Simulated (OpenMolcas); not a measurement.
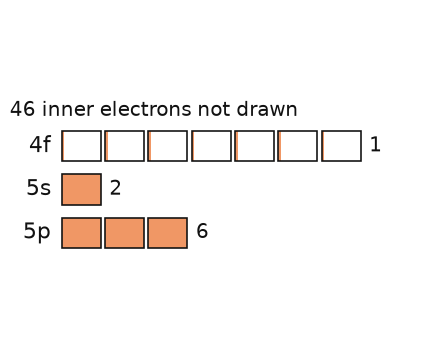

Figure 1. The outer shells of the leading configuration of the lowest level: a box for each of the 2l + 1 orbitals, shaded by the share of the shell that is filled, with the electron count at the right.

Ce³⁺: multiconfigurational calculation

System: Ce³⁺, among 2 point charges of −1.5 e at 2.71 Å, linear (D∞h), whose field is part of the energies.
Method: state-averaged SS-CASPT2, IPEA shift 0.25, imaginary shift 0.1 hartree, closed shells 5s 5p correlated, active space 1 electron in the shell 4f, basis ANO-RCC-VTZP, DKH2 scalar Hamiltonian, spin-orbit coupling by RASSI with atomic mean-field integrals (OpenMolcas).

## Input file
```
&GATEWAY
Coord
1

Ce 0.0 0.0 0.0
Basis=ANO-RCC-VTZP
Group=XYZ
NoMove
AngMom=0.0 0.0 0.0
AMFI
XField
1 Angstrom 0
0.000000 0.000000 2.710000 -1.500000
&SEWARD
&RASSCF
FileOrb=start.orb
Symmetry=2
Spin=2
nActEl=1 0 0
Inactive=15 12
Ras2=0 7
CIRoot=7 7 1
SDav=7
CIMx=300
Iter=120 100
PrWF=0.3
OrbListing=Nothing
MaxOrb=0
>>> COPY $Project.JobIph JOB001
&RASSI
NrOfJobIphs=1 7
1 2 3 4 5 6 7
IphNames
JOB001
EJob
SpinOrbit
DIPRint=1.0
SOCoupling=1000.0
Subsets=2
Property=9
'ANGMOM' 1 'ANGMOM' 2 'ANGMOM' 3 'MLTPL  1' 1 'MLTPL  1' 2 'MLTPL  1' 3
'AMFI' 1 'AMFI' 2 'AMFI' 3
SOProperty=3
'ANGMOM' 1 'ANGMOM' 2 'ANGMOM' 3
>>> COPY JOB001 $Project.JobIph
&CASPT2
Multistate=7 1 2 3 4 5 6 7
NoMult
Frozen=14 9
IPEA=0.25
Imaginary=0.1
MaxIter=60
WThr=0.0 0.3 0.05
PrWF=0.5
NoMix
```

The file start.orb holds starting orbitals from an earlier step. A driver script formed the levels outside the program, from RASSI's spin-orbit matrix and the CASPT2 energies (for multi-state variants, the effective Hamiltonian), averaged over the components of each term or state. The log and the time are those of the CASPT2 step.

Run as:
```bash
OMP_NUM_THREADS=1 MOLCAS_MEM=2252 MOLCAS_PROJECT=a pymolcas a.inp > a.log  # once for each step of the input, in one work folder
```

## The program's output (extracts)
```
--- CASPT2 ---
Orbital specifications:
      -----------------------

      Symmetry species                           1   2
                                                ag  au
      Frozen orbitals                           14   9
      Inactive orbitals                          1   3
      Active orbitals                            0   7
      Secondary orbitals                        36  34
      Deleted orbitals                           0   0
      Number of basis functions                 51  53
Type of calculation                        SS-CASPT2
      Fock operator                              state-specific
      IPEA shift                                 0.25
      Real shift                                 0.00
      Imaginary shift                            0.10
      The input orbitals will be transformed to quasi-canonical
Reference energy:       -8853.8184580782
      E2 (Non-variational):      -0.2119710598
      Shift correction:          -0.0001744669
      E2 (Variational):          -0.2121455267
      Total energy:           -8854.0306036049
      Residual norm:              0.0000005917
      Reference weight:           0.94626
      Contributions to the CASPT2 correlation energy
      Active & Virtual Only:         -0.0000000002
      One Inactive Excited:          -0.0346263150
      Two Inactive Excited:          -0.1773447446
Reference energy:       -8853.8184580782
      E2 (Non-variational):      -0.2119710598
      Shift correction:          -0.0001744669
      E2 (Variational):          -0.2121455267
      Total energy:           -8854.0306036049
      Residual norm:              0.0000005917
      Reference weight:           0.94626
      Contributions to the CASPT2 correlation energy
      Active & Virtual Only:         -0.0000000002
      One Inactive Excited:          -0.0346263150
      Two Inactive Excited:          -0.1773447446
::    CASPT2 Root  1     Total energy:  -8854.03060360
::    CASPT2 Root  2     Total energy:  -8854.03060360
::    CASPT2 Root  3     Total energy:  -8854.02488630
::    CASPT2 Root  4     Total energy:  -8854.02488930
::    CASPT2 Root  5     Total energy:  -8854.02059429
::    CASPT2 Root  6     Total energy:  -8854.02059437
::    CASPT2 Root  7     Total energy:  -8854.01807688
```

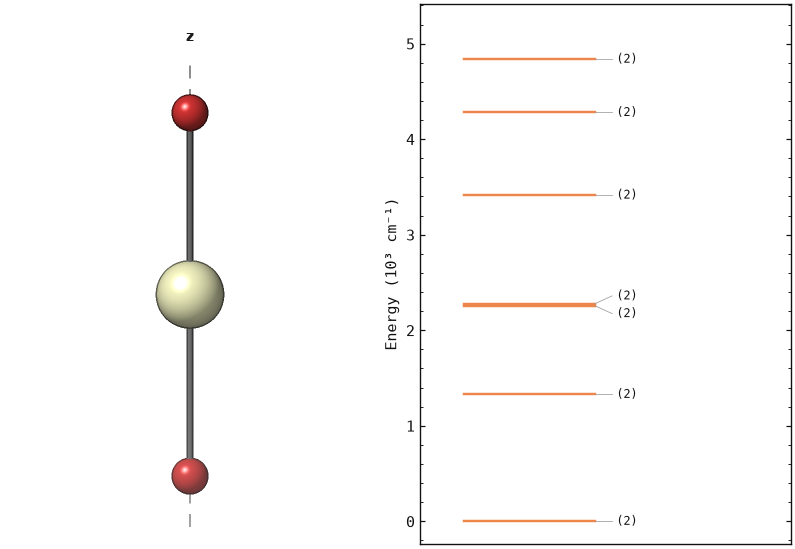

Figure 2. Ce³⁺ (4f) among 2 point charges of −1.5 e at 2.71 Å, arranged as: linear (D∞h), with its levels. Labels give the representation in O, Td, D4 or D3 as the site allows (double group for half-integer spin) where it could be assigned and, in brackets, the degeneracy; spin-free states, where drawn, share the zero of the spin-orbit levels. The ground level is a Kramers doublet, 100 % from states of spin multiplicity 2, effective J = 2.52, with |mJ| = 5/2 the largest share (100 %). Its principal g values are 0.00, 0.00 and 4.13, easy-axis. The next level lies at 1,330 cm⁻¹.

## Results in brief

| quantity | value |
| --- | --- |
| outcome | converged |
| energy of the lowest spin-free term | −8854.03060 hartree |
| energy of the lowest spin-orbit level | −8854.03629 hartree |
| CASPT2 correlation energy | −0.2121 hartree |
| largest spread among components of a term | 0.7 cm⁻¹ |
| lowest reference weight | 0.946 |
| hardware | 1 thread of Arm Neoverse N1, 24 GiB of memory available, shared host |
| wall time | 4.8 s |

## Notes

Limits: point charges have no covalency.
